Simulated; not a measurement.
# SiC (P6_3mc): free strain along b against strain, fitted and tested on a withheld row

System: SiC (P6_3mc), 4 C and 4 Si in the cell. From the study “SiC (P6_3mc) under uniaxial strain along c”.

Method: DFT LDA, scalar-relativistic, plane waves, PAW; PAW set soft_1. Settings shared by all rows: cutoff 420 eV, 9×9×4 k-mesh. The PAW files were made for PBE; the program adapts parts of them to the functional of the run, but their partial waves stay those of PBE, an approximation that was not tested in this session. Only the zone centre was solved, so an instability at another wavevector cannot show here.

Stress is positive in compression; energies are extrapolated to zero smearing, and E0 is that at rest; the edges not held and the atoms are relaxed in each cell.

Computed values, one withheld:

| strain (%) | free strain along b (%) |
| --- | --- |
| -4 | 0.4586 |
| -3 | 0.3289 |
| -2 | 0.2092 |
| -1 | ? |
| 0 | 0.0000 |
| 1 | -0.0898 |
| 2 | -0.1727 |
| 3 | -0.2461 |
| 4 | -0.3112 |

Fit the rows given and predict the free strain along b at strain = -1 %.

**Law.** A free edge answers a strain in proportion at first, so a cubic holds the ratio and its change. In symbols, y = c0 + c1 x + c2 x² + c3 x³, both in %, with free strain along b in %.

**Fit.** Least squares on 8 rows gives c0 = 1.6412e-4, c1 = -0.095175, c2 = 0.0045903 and c3 = -6.6777e-5.

```csv
strain (%),computed,fit,computed − fit
-4,0.4586,0.45858,0.00002
-3,0.3289,0.32880,0.00010
-2,0.2092,0.20941,-0.00021
0,0.0000,0.00016,-0.00016
1,-0.0898,-0.09049,0.00069
2,-0.1727,-0.17236,-0.00034
3,-0.2461,-0.24585,-0.00025
4,-0.3112,-0.31136,0.00016
```

At zero strain the ratio is −c1 = 0.0952, the Poisson ratio for this pair of directions.

**Prediction.** At strain = -1 % the law predicts 0.10000 %. The computed value is 0.1009 %, 0.00090 above the prediction (0.9 % of it). The row lies between fitted rows, so this is an interpolation. The miss is 2.9 times the rms residual of the fit, 0.00031.

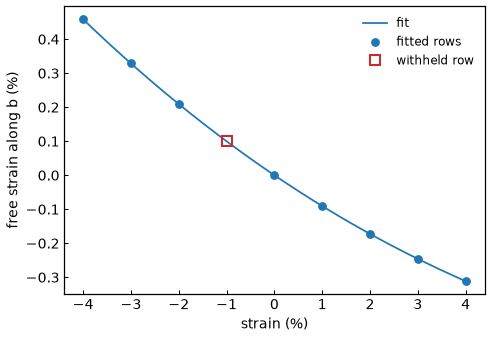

The rows, the fitted law and the withheld row.

Measured cost of this study's runs, whether or not they are used above (LDA, SiC, 8 atoms, k-mesh 9×9×4, cutoff 420 eV), all on 8 threads of Arm Neoverse V1, shared host:

| run | runs | wall time |
| --- | --- | --- |
| cell relaxation | 10 | 4.5 to 14 s each |
| DFPT phonons | 9 | 43 to 45 s each |

[Logs are printed without paths, hosts, clocks, repeated set-up lines and the standing remarks that a program may print on its own settings, such as how far it seeks lower states.]

[Hosts, paths, dates, database ids (printed as entryN), source tags and the programs' standing remarks are cut or masked in the printed files.]
